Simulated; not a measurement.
# As2 (triplet): PBE, BLYP, r2SCAN, B97M-V, PBE0, B3LYP over vertical spin and charge gaps, def2-QZVPP

How well do these functionals follow the top wave-function level for As2 (triplet) over vertical spin and charge gaps?

The runs use an electronic-structure code, Gaussian basis; def2-QZVPP, all electrons in the functionals.

Plan: PBE, BLYP, r2SCAN, B97M-V, PBE0, B3LYP, at charge 0, triplet; charge 0, singlet; charge 0, quintet; charge 1, doublet; charge 1, quartet.

10 further runs of the same task are left out: 2 that didn't finish, 8 set aside as unsound or not needed. Runs told in other sessions of the task aren't counted.

### 1 The system

The geometry is a PBE0/def2-TZVP stationary point (not a proven minimum). No spin-orbit coupling is included. The filled d shell of As may be among the frozen orbitals whatever the setting's name suggests.

2 atoms, charge 0, spin multiplicity 3.

Atoms are counted from 1 here; the program's logs count them from 0.

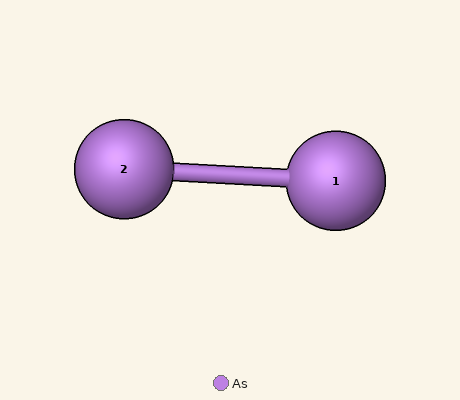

The structure; arsenic purple; atoms are numbered from 1 in the order of the file.

No dispersion term is added; B97M-V holds VV10 nonlocal correlation. B3LYP takes the VWN-RPA correlation.

The geometry shown and the zero of energy belong to the point charge 0, triplet. The yardstick, RCCSD(T), and other wave-function levels (R restricted, U unrestricted, valence and pair active spaces) come from earlier runs.

### 2 PBE, charge 0, triplet

Input file in.yaml:

```yaml
crystal:
  periodic: [false, false, false]
  atoms:
    - {symbol: As, position_ang: [0.000000, 0.000000, 0.000000]}
    - {symbol: As, position_ang: [0.000000, 0.000000, 2.275600]}
basis:
  gaussian: {orbitals: "def2-QZVPP.json"}
magnetization: {spin_polarized: true, initial_magnetization: 2}
hamiltonian: {xc: {name: PBE}}
output: {orbitals: {seedname: orbitals}}
```

On the command line:

```console
$ dft run in.yaml --threads 1 --pin off --events-out ev --progress --plain --max-ram 2393MiB
```

The program printed (excerpt; [...] marks lines left out):

```text
Functional definition: PBE
  name "PBE"
  cite "Perdew, Burke & Ernzerhof, Phys. Rev. Lett. 77, 3865 (1996) doi:10.1103/PhysRevLett.77.3865"
  parent pbe
[...]
974 factors; their error is unknown
[...]
mean field -121665.56299854 eV, -4471.1269723159 hartree, gradient 6.6e-6 eV, S^2 2.005788; 11 other end points of the search recorded, 0 dependent functions left out
reference -121665.56302727 eV, -4471.1269733714 hartree; 34, 32 occupied and 144, 146 virtual orbitals, 974 factors
Total energy: -121665.56302727 eV, -4471.1269733714 hartree
```

It took 40 s on 1 thread of Arm Neoverse V2, shared host; peak memory 0.38 GiB.

From the report: ⟨S²⟩ of the determinant 2.006 (pure triplet: 2.00).

### 3 PBE, charge 0, singlet

Edit in.yaml of step 2 so:

```diff
@@ -7,3 +7,2 @@
   gaussian: {orbitals: "def2-QZVPP.json"}
-magnetization: {spin_polarized: true, initial_magnetization: 2}
 hamiltonian: {xc: {name: PBE}}
```

The command is unchanged.

The program printed (excerpt; [...] marks lines left out):

```text
Functional definition: PBE
  name "PBE"
  cite "Perdew, Burke & Ernzerhof, Phys. Rev. Lett. 77, 3865 (1996) doi:10.1103/PhysRevLett.77.3865"
  parent pbe
[...]
974 factors; their error is unknown
[...]
mean field -121667.27941139 eV, -4471.1900493247 hartree, gradient 2.8e-5 eV, S^2 0.000000; 0 other end points of the search recorded, 0 dependent functions left out
reference -121667.27943825 eV, -4471.1900503116 hartree; 33, 33 occupied and 145, 145 virtual orbitals, 974 factors
Total energy: -121667.27943825 eV, -4471.1900503116 hartree
```

It took 2.1 s on 1 thread of Arm Neoverse V2, shared host.

From charge 0, triplet: -165.6 kJ/mol.

### 4 PBE, charge 0, quintet

Edit in.yaml of step 3 so:

```diff
@@ -7,2 +7,3 @@
   gaussian: {orbitals: "def2-QZVPP.json"}
+magnetization: {spin_polarized: true, initial_magnetization: 4}
 hamiltonian: {xc: {name: PBE}}
```

Launched as before.

The program printed (excerpt; [...] marks lines left out):

```text
Functional definition: PBE
  name "PBE"
  cite "Perdew, Burke & Ernzerhof, Phys. Rev. Lett. 77, 3865 (1996) doi:10.1103/PhysRevLett.77.3865"
  parent pbe
[...]
974 factors; their error is unknown
[...]
mean field -121664.05905518 eV, -4471.0717034166 hartree, gradient 4.6e-5 eV, S^2 6.007076; 5 other end points of the search recorded, 0 dependent functions left out
reference -121664.05908695 eV, -4471.0717045843 hartree; 35, 31 occupied and 143, 147 virtual orbitals, 974 factors
Total energy: -121664.05908695 eV, -4471.0717045843 hartree
```

Run time: 13 s. Hardware: 1 thread of Arm Neoverse V2, shared host; peak memory 0.36 GiB.

From the report: ⟨S²⟩ of the determinant 6.007 (pure quintet: 6.00).

From charge 0, triplet: +145.1 kJ/mol.

### 5 PBE, charge 1, doublet

Edit in.yaml of step 4 so:

```diff
@@ -7,3 +7,4 @@
   gaussian: {orbitals: "def2-QZVPP.json"}
-magnetization: {spin_polarized: true, initial_magnetization: 4}
+total_charge: 1
+magnetization: {spin_polarized: true, initial_magnetization: 1}
 hamiltonian: {xc: {name: PBE}}
```

Same command.

The program printed (excerpt; [...] marks lines left out):

```text
Functional definition: PBE
  name "PBE"
  cite "Perdew, Burke & Ernzerhof, Phys. Rev. Lett. 77, 3865 (1996) doi:10.1103/PhysRevLett.77.3865"
  parent pbe
[...]
974 factors; their error is unknown
[...]
mean field -121657.94503030 eV, -4470.8470171464 hartree, gradient 2.7e-5 eV, S^2 0.752133; 7 other end points of the search recorded, 0 dependent functions left out
reference -121657.94506347 eV, -4470.8470183656 hartree; 33, 32 occupied and 145, 146 virtual orbitals, 974 factors
Total energy: -121657.94506347 eV, -4470.8470183656 hartree
```

Run time: 18 s. Hardware: 1 thread of Arm Neoverse V2, shared host; peak memory 0.39 GiB.

From the report: ⟨S²⟩ of the determinant 0.752 (pure doublet: 0.75).

From charge 0, triplet: +735.0 kJ/mol.

### 6 PBE, charge 1, quartet

Edit in.yaml of step 5 so:

```diff
@@ -8,3 +8,3 @@
 total_charge: 1
-magnetization: {spin_polarized: true, initial_magnetization: 1}
+magnetization: {spin_polarized: true, initial_magnetization: 3}
 hamiltonian: {xc: {name: PBE}}
```

Same command.

The program printed (excerpt; [...] marks lines left out):

```text
Functional definition: PBE
  name "PBE"
  cite "Perdew, Burke & Ernzerhof, Phys. Rev. Lett. 77, 3865 (1996) doi:10.1103/PhysRevLett.77.3865"
  parent pbe
[...]
974 factors; their error is unknown
[...]
mean field -121656.29603000 eV, -4470.7864175032 hartree, gradient 1.7e-5 eV, S^2 3.755434; 11 other end points of the search recorded, 0 dependent functions left out
reference -121656.29606748 eV, -4470.7864188807 hartree; 34, 31 occupied and 144, 147 virtual orbitals, 974 factors
Total energy: -121656.29606748 eV, -4470.7864188807 hartree
```

It took 29 s on 1 thread of Arm Neoverse V2, shared host; peak memory 0.41 GiB.

From the report: ⟨S²⟩ of the determinant 3.755 (pure quartet: 3.75).

From charge 0, triplet: +894.1 kJ/mol.

### 7 BLYP, charge 0, triplet

Input file in.yaml:

```yaml
crystal:
  periodic: [false, false, false]
  atoms:
    - {symbol: As, position_ang: [0.000000, 0.000000, 0.000000]}
    - {symbol: As, position_ang: [0.000000, 0.000000, 2.275600]}
basis:
  gaussian: {orbitals: "def2-QZVPP.json"}
magnetization: {spin_polarized: true, initial_magnetization: 2}
hamiltonian: {xc: {name: BLYP}}
```

Launched as before.

The program printed (excerpt; [...] marks lines left out):

```text
Functional definition: BLYP
  name "BLYP"
  cite "Becke, Phys. Rev. A 38, 3098 (1988) doi:10.1103/PhysRevA.38.3098"
  cite "Lee, Yang & Parr, Phys. Rev. B 37, 785 (1988) doi:10.1103/PhysRevB.37.785"
[...]
974 factors; their error is unknown
[...]
mean field -121686.73500273 eV, -4471.9050291189 hartree, gradient 1.7e-5 eV, S^2 2.003948; 12 other end points of the search recorded, 0 dependent functions left out
reference -121686.73523839 eV, -4471.9050377793 hartree; 34, 32 occupied and 144, 146 virtual orbitals, 974 factors
Total energy: -121686.73523839 eV, -4471.9050377793 hartree
```

It took 39 s on 1 thread of Arm Neoverse V2, shared host; peak memory 0.38 GiB.

From the report: ⟨S²⟩ of the determinant 2.004 (pure triplet: 2.00).

### 8 BLYP, charge 0, singlet

Edit in.yaml of step 7 so:

```diff
@@ -7,3 +7,2 @@
   gaussian: {orbitals: "def2-QZVPP.json"}
-magnetization: {spin_polarized: true, initial_magnetization: 2}
 hamiltonian: {xc: {name: BLYP}}
```

Same command.

The program printed (excerpt; [...] marks lines left out):

```text
Functional definition: BLYP
  name "BLYP"
  cite "Becke, Phys. Rev. A 38, 3098 (1988) doi:10.1103/PhysRevA.38.3098"
  cite "Lee, Yang & Parr, Phys. Rev. B 37, 785 (1988) doi:10.1103/PhysRevB.37.785"
[...]
974 factors; their error is unknown
[...]
mean field -121688.54432310 eV, -4471.9715204160 hartree, gradient 3.7e-5 eV, S^2 0.000000; 0 other end points of the search recorded, 0 dependent functions left out
reference -121688.54454902 eV, -4471.9715287186 hartree; 33, 33 occupied and 145, 145 virtual orbitals, 974 factors
Total energy: -121688.54454902 eV, -4471.9715287186 hartree
```

Run time: 2.1 s. Hardware: 1 thread of Arm Neoverse V2, shared host.

From charge 0, triplet: -174.6 kJ/mol.

### 9 BLYP, charge 0, quintet

Edit in.yaml of step 8 so:

```diff
@@ -7,2 +7,3 @@
   gaussian: {orbitals: "def2-QZVPP.json"}
+magnetization: {spin_polarized: true, initial_magnetization: 4}
 hamiltonian: {xc: {name: BLYP}}
```

Same command.

The program printed (excerpt; [...] marks lines left out):

```text
Functional definition: BLYP
  name "BLYP"
  cite "Becke, Phys. Rev. A 38, 3098 (1988) doi:10.1103/PhysRevA.38.3098"
  cite "Lee, Yang & Parr, Phys. Rev. B 37, 785 (1988) doi:10.1103/PhysRevB.37.785"
[...]
974 factors; their error is unknown
[...]
mean field -121685.04179266 eV, -4471.8428047967 hartree, gradient 2.8e-5 eV, S^2 6.004607; 5 other end points of the search recorded, 0 dependent functions left out
reference -121685.04203687 eV, -4471.8428137712 hartree; 35, 31 occupied and 143, 147 virtual orbitals, 974 factors
Total energy: -121685.04203687 eV, -4471.8428137712 hartree
```

Wall time 13 s (1 thread of Arm Neoverse V2, shared host); peak memory 0.36 GiB.

From the report: ⟨S²⟩ of the determinant 6.005 (pure quintet: 6.00).

From charge 0, triplet: +163.4 kJ/mol.

### 10 BLYP, charge 1, doublet

Edit in.yaml of step 9 so:

```diff
@@ -7,3 +7,4 @@
   gaussian: {orbitals: "def2-QZVPP.json"}
-magnetization: {spin_polarized: true, initial_magnetization: 4}
+total_charge: 1
+magnetization: {spin_polarized: true, initial_magnetization: 1}
 hamiltonian: {xc: {name: BLYP}}
```

The command is unchanged.

The program printed (excerpt; [...] marks lines left out):

```text
Functional definition: BLYP
  name "BLYP"
  cite "Becke, Phys. Rev. A 38, 3098 (1988) doi:10.1103/PhysRevA.38.3098"
  cite "Lee, Yang & Parr, Phys. Rev. B 37, 785 (1988) doi:10.1103/PhysRevB.37.785"
[...]
974 factors; their error is unknown
[...]
mean field -121679.34502691 eV, -4471.6334525166 hartree, gradient 1.6e-5 eV, S^2 0.751396; 7 other end points of the search recorded, 0 dependent functions left out
reference -121679.34527528 eV, -4471.6334616439 hartree; 33, 32 occupied and 145, 146 virtual orbitals, 974 factors
Total energy: -121679.34527528 eV, -4471.6334616439 hartree
```

It took 18 s on 1 thread of Arm Neoverse V2, shared host; peak memory 0.38 GiB.

From the report: ⟨S²⟩ of the determinant 0.751 (pure doublet: 0.75).

From charge 0, triplet: +713.0 kJ/mol.

### 11 BLYP, charge 1, quartet

Edit in.yaml of step 10 so:

```diff
@@ -8,3 +8,3 @@
 total_charge: 1
-magnetization: {spin_polarized: true, initial_magnetization: 1}
+magnetization: {spin_polarized: true, initial_magnetization: 3}
 hamiltonian: {xc: {name: BLYP}}
```

Same command.

The program printed (excerpt; [...] marks lines left out):

```text
Functional definition: BLYP
  name "BLYP"
  cite "Becke, Phys. Rev. A 38, 3098 (1988) doi:10.1103/PhysRevA.38.3098"
  cite "Lee, Yang & Parr, Phys. Rev. B 37, 785 (1988) doi:10.1103/PhysRevB.37.785"
[...]
974 factors; their error is unknown
[...]
mean field -121677.54918062 eV, -4471.5674563828 hartree, gradient 4.7e-6 eV, S^2 3.753541; 10 other end points of the search recorded, 0 dependent functions left out
reference -121677.54943632 eV, -4471.5674657793 hartree; 34, 31 occupied and 144, 147 virtual orbitals, 974 factors
Total energy: -121677.54943632 eV, -4471.5674657793 hartree
```

Run time: 32 s. Hardware: 1 thread of Arm Neoverse V2, shared host; peak memory 0.39 GiB.

From the report: ⟨S²⟩ of the determinant 3.754 (pure quartet: 3.75).

From charge 0, triplet: +886.3 kJ/mol.

### 12 r2SCAN, charge 0, triplet

Input file in.yaml:

```yaml
crystal:
  periodic: [false, false, false]
  atoms:
    - {symbol: As, position_ang: [0.000000, 0.000000, 0.000000]}
    - {symbol: As, position_ang: [0.000000, 0.000000, 2.275600]}
basis:
  gaussian: {orbitals: "def2-QZVPP.json"}
magnetization: {spin_polarized: true, initial_magnetization: 2}
hamiltonian: {xc: {name: r2SCAN}}
```

Same command.

The program printed (excerpt; [...] marks lines left out):

```text
Functional definition: r2SCAN
  name "r2SCAN"
  cite "Furness, Kaplan, Ning, Perdew & Sun, J. Phys. Chem. Lett. 11, 8208 (2020) doi:10.1021/acs.jpclett.0c02405"
  cite "Furness, Kaplan, Ning, Perdew & Sun, J. Phys. Chem. Lett. 11, 9248 (2020) doi:10.1021/acs.jpclett.0c03077"
  parent r2scan
[...]
974 factors; their error is unknown
[...]
mean field -121683.07444584 eV, -4471.7705061343 hartree, gradient 1.7e-5 eV, S^2 2.012413; 11 other end points of the search recorded, 0 dependent functions left out
reference -121683.07445843 eV, -4471.7705065971 hartree; 34, 32 occupied and 144, 146 virtual orbitals, 974 factors
Total energy: -121683.07445843 eV, -4471.7705065971 hartree
```

It took 84 s on 1 thread of Arm Neoverse V2, shared host; peak memory 0.48 GiB.

From the report: ⟨S²⟩ of the determinant 2.012 (pure triplet: 2.00).

### 13 r2SCAN, charge 0, singlet

Edit in.yaml of step 12 so:

```diff
@@ -7,3 +7,2 @@
   gaussian: {orbitals: "def2-QZVPP.json"}
-magnetization: {spin_polarized: true, initial_magnetization: 2}
 hamiltonian: {xc: {name: r2SCAN}}
```

Same command.

The program printed (excerpt; [...] marks lines left out):

```text
Functional definition: r2SCAN
  name "r2SCAN"
  cite "Furness, Kaplan, Ning, Perdew & Sun, J. Phys. Chem. Lett. 11, 8208 (2020) doi:10.1021/acs.jpclett.0c02405"
  cite "Furness, Kaplan, Ning, Perdew & Sun, J. Phys. Chem. Lett. 11, 9248 (2020) doi:10.1021/acs.jpclett.0c03077"
  parent r2scan
[...]
974 factors; their error is unknown
[...]
mean field -121684.56374922 eV, -4471.8252370240 hartree, gradient 4.6e-5 eV, S^2 0.000000; 0 other end points of the search recorded, 0 dependent functions left out
reference -121684.56375755 eV, -4471.8252373301 hartree; 33, 33 occupied and 145, 145 virtual orbitals, 974 factors
Total energy: -121684.56375755 eV, -4471.8252373301 hartree
```

Run time: 5.5 s. Hardware: 1 thread of Arm Neoverse V2, shared host.

From charge 0, triplet: -143.7 kJ/mol.

### 14 r2SCAN, charge 0, quintet

Edit in.yaml of step 13 so:

```diff
@@ -7,2 +7,3 @@
   gaussian: {orbitals: "def2-QZVPP.json"}
+magnetization: {spin_polarized: true, initial_magnetization: 4}
 hamiltonian: {xc: {name: r2SCAN}}
```

Launched as before.

The program printed (excerpt; [...] marks lines left out):

```text
Functional definition: r2SCAN
  name "r2SCAN"
  cite "Furness, Kaplan, Ning, Perdew & Sun, J. Phys. Chem. Lett. 11, 8208 (2020) doi:10.1021/acs.jpclett.0c02405"
  cite "Furness, Kaplan, Ning, Perdew & Sun, J. Phys. Chem. Lett. 11, 9248 (2020) doi:10.1021/acs.jpclett.0c03077"
  parent r2scan
[...]
974 factors; their error is unknown
[...]
mean field -121681.75723826 eV, -4471.7220996486 hartree, gradient 1.5e-5 eV, S^2 6.016303; 5 other end points of the search recorded, 0 dependent functions left out
reference -121681.75725110 eV, -4471.7221001206 hartree; 35, 31 occupied and 143, 147 virtual orbitals, 974 factors
Total energy: -121681.75725110 eV, -4471.7221001206 hartree
```

Wall time 30 s (1 thread of Arm Neoverse V2, shared host); peak memory 0.39 GiB.

From the report: ⟨S²⟩ of the determinant 6.016 (pure quintet: 6.00).

From charge 0, triplet: +127.1 kJ/mol.

### 15 r2SCAN, charge 1, doublet

Edit in.yaml of step 14 so:

```diff
@@ -7,3 +7,4 @@
   gaussian: {orbitals: "def2-QZVPP.json"}
-magnetization: {spin_polarized: true, initial_magnetization: 4}
+total_charge: 1
+magnetization: {spin_polarized: true, initial_magnetization: 1}
 hamiltonian: {xc: {name: r2SCAN}}
```

Launched as before.

The program printed (excerpt; [...] marks lines left out):

```text
Functional definition: r2SCAN
  name "r2SCAN"
  cite "Furness, Kaplan, Ning, Perdew & Sun, J. Phys. Chem. Lett. 11, 8208 (2020) doi:10.1021/acs.jpclett.0c02405"
  cite "Furness, Kaplan, Ning, Perdew & Sun, J. Phys. Chem. Lett. 11, 9248 (2020) doi:10.1021/acs.jpclett.0c03077"
  parent r2scan
[...]
974 factors; their error is unknown
[...]
mean field -121675.18446801 eV, -4471.4805547973 hartree, gradient 2.5e-6 eV, S^2 0.754723; 9 other end points of the search recorded, 0 dependent functions left out
reference -121675.18448215 eV, -4471.4805553166 hartree; 33, 32 occupied and 145, 146 virtual orbitals, 974 factors
Total energy: -121675.18448215 eV, -4471.4805553166 hartree
```

Wall time 67 s (1 thread of Arm Neoverse V2, shared host); peak memory 0.45 GiB.

From the report: ⟨S²⟩ of the determinant 0.755 (pure doublet: 0.75).

From charge 0, triplet: +761.3 kJ/mol.

### 16 r2SCAN, charge 1, quartet

Edit in.yaml of step 15 so:

```diff
@@ -8,3 +8,3 @@
 total_charge: 1
-magnetization: {spin_polarized: true, initial_magnetization: 1}
+magnetization: {spin_polarized: true, initial_magnetization: 3}
 hamiltonian: {xc: {name: r2SCAN}}
```

Same command.

The program printed (excerpt; [...] marks lines left out):

```text
Functional definition: r2SCAN
  name "r2SCAN"
  cite "Furness, Kaplan, Ning, Perdew & Sun, J. Phys. Chem. Lett. 11, 8208 (2020) doi:10.1021/acs.jpclett.0c02405"
  cite "Furness, Kaplan, Ning, Perdew & Sun, J. Phys. Chem. Lett. 11, 9248 (2020) doi:10.1021/acs.jpclett.0c03077"
  parent r2scan
[...]
974 factors; their error is unknown
[...]
mean field -121673.71870855 eV, -4471.4266891304 hartree, gradient 1.2e-5 eV, S^2 3.762123; 10 other end points of the search recorded, 0 dependent functions left out
reference -121673.71872331 eV, -4471.4266896728 hartree; 34, 31 occupied and 144, 147 virtual orbitals, 974 factors
Total energy: -121673.71872331 eV, -4471.4266896728 hartree
```

It took 76 s on 1 thread of Arm Neoverse V2, shared host; peak memory 0.48 GiB.

From the report: ⟨S²⟩ of the determinant 3.762 (pure quartet: 3.75).

From charge 0, triplet: +902.7 kJ/mol.

### 17 B97M-V, charge 0, triplet

Input file in.yaml:

```yaml
crystal:
  periodic: [false, false, false]
  atoms:
    - {symbol: As, position_ang: [0.000000, 0.000000, 0.000000]}
    - {symbol: As, position_ang: [0.000000, 0.000000, 2.275600]}
basis:
  gaussian: {orbitals: "def2-QZVPP.json"}
magnetization: {spin_polarized: true, initial_magnetization: 2}
hamiltonian: {xc: {name: B97M-V}}
```

Launched as before.

The program printed (excerpt; [...] marks lines left out):

```text
Functional definition: B97M-V
  name "B97M-V"
  cite "Mardirossian & Head-Gordon, J. Chem. Phys. 142, 074111 (2015) doi:10.1063/1.4907719"
  cite "Becke, J. Chem. Phys. 107, 8554 (1997) doi:10.1063/1.475007"
  cite "Vydrov & Van Voorhis, J. Chem. Phys. 133, 244103 (2010) doi:10.1063/1.3521275"
  # Of w^i u^j: cxij and so on, Table III.
[...]
  gx(w, u) = cx00 + cx01*u + cx02*u^2 + (cx10 + cx11*u)*w
[...]
      + integral(e_c_pw_mod_opposite_spin*gos(b97_w_opposite, b97_u_opposite)) + vv10(b, c)
974 factors; their error is unknown
[...]
mean field -121660.75406736 eV, -4470.9502473544 hartree, gradient 2.0e-5 eV, S^2 2.009963; 13 other end points of the search recorded, 0 dependent functions left out
reference -121660.75410941 eV, -4470.9502488998 hartree; 34, 32 occupied and 144, 146 virtual orbitals, 974 factors
Total energy: -121660.75410941 eV, -4470.9502488998 hartree
```

It took 3.5 min on 1 thread of Arm Neoverse V2, shared host; peak memory 0.54 GiB.

From the report: ⟨S²⟩ of the determinant 2.010 (pure triplet: 2.00).

### 18 B97M-V, charge 0, singlet

Edit in.yaml of step 17 so:

```diff
@@ -7,3 +7,2 @@
   gaussian: {orbitals: "def2-QZVPP.json"}
-magnetization: {spin_polarized: true, initial_magnetization: 2}
 hamiltonian: {xc: {name: B97M-V}}
```

Launched as before.

The program printed (excerpt; [...] marks lines left out):

```text
Functional definition: B97M-V
  name "B97M-V"
  cite "Mardirossian & Head-Gordon, J. Chem. Phys. 142, 074111 (2015) doi:10.1063/1.4907719"
  cite "Becke, J. Chem. Phys. 107, 8554 (1997) doi:10.1063/1.475007"
  cite "Vydrov & Van Voorhis, J. Chem. Phys. 133, 244103 (2010) doi:10.1063/1.3521275"
  # Of w^i u^j: cxij and so on, Table III.
[...]
  gx(w, u) = cx00 + cx01*u + cx02*u^2 + (cx10 + cx11*u)*w
[...]
  gos(w, u) = cos00 + cos01*u + cos03*u^3 + cos10*w + cos32*w^3*u^2
[...]
      + integral(e_c_pw_mod_opposite_spin*gos(b97_w_opposite, b97_u_opposite)) + vv10(b, c)
974 factors; their error is unknown
[...]
mean field -121662.25697448 eV, -4471.0054781726 hartree, gradient 2.1e-5 eV, S^2 0.000000; 0 other end points of the search recorded, 0 dependent functions left out
reference -121662.25701451 eV, -4471.0054796436 hartree; 33, 33 occupied and 145, 145 virtual orbitals, 974 factors
Total energy: -121662.25701451 eV, -4471.0054796436 hartree
```

It took 9 s on 1 thread of Arm Neoverse V2, shared host.

From charge 0, triplet: -145.0 kJ/mol.

### 19 B97M-V, charge 0, quintet

Edit in.yaml of step 18 so:

```diff
@@ -7,2 +7,3 @@
   gaussian: {orbitals: "def2-QZVPP.json"}
+magnetization: {spin_polarized: true, initial_magnetization: 4}
 hamiltonian: {xc: {name: B97M-V}}
```

The command is unchanged.

The program printed (excerpt; [...] marks lines left out):

```text
Functional definition: B97M-V
  name "B97M-V"
  cite "Mardirossian & Head-Gordon, J. Chem. Phys. 142, 074111 (2015) doi:10.1063/1.4907719"
  cite "Becke, J. Chem. Phys. 107, 8554 (1997) doi:10.1063/1.475007"
  cite "Vydrov & Van Voorhis, J. Chem. Phys. 133, 244103 (2010) doi:10.1063/1.3521275"
  # Of w^i u^j: cxij and so on, Table III.
[...]
  gx(w, u) = cx00 + cx01*u + cx02*u^2 + (cx10 + cx11*u)*w
[...]
  gos(w, u) = cos00 + cos01*u + cos03*u^3 + cos10*w + cos32*w^3*u^2
[...]
      + integral(e_c_pw_mod_opposite_spin*gos(b97_w_opposite, b97_u_opposite)) + vv10(b, c)
974 factors; their error is unknown
[...]
mean field -121659.43927375 eV, -4470.9019295805 hartree, gradient 5.7e-6 eV, S^2 6.013542; 4 other end points of the search recorded, 0 dependent functions left out
reference -121659.43931931 eV, -4470.9019312549 hartree; 35, 31 occupied and 143, 147 virtual orbitals, 974 factors
Total energy: -121659.43931931 eV, -4470.9019312549 hartree
```

It took 38 s on 1 thread of Arm Neoverse V2, shared host; peak memory 0.46 GiB.

From the report: ⟨S²⟩ of the determinant 6.014 (pure quintet: 6.00).

From charge 0, triplet: +126.9 kJ/mol.

(Continued in part 2 of 2.)
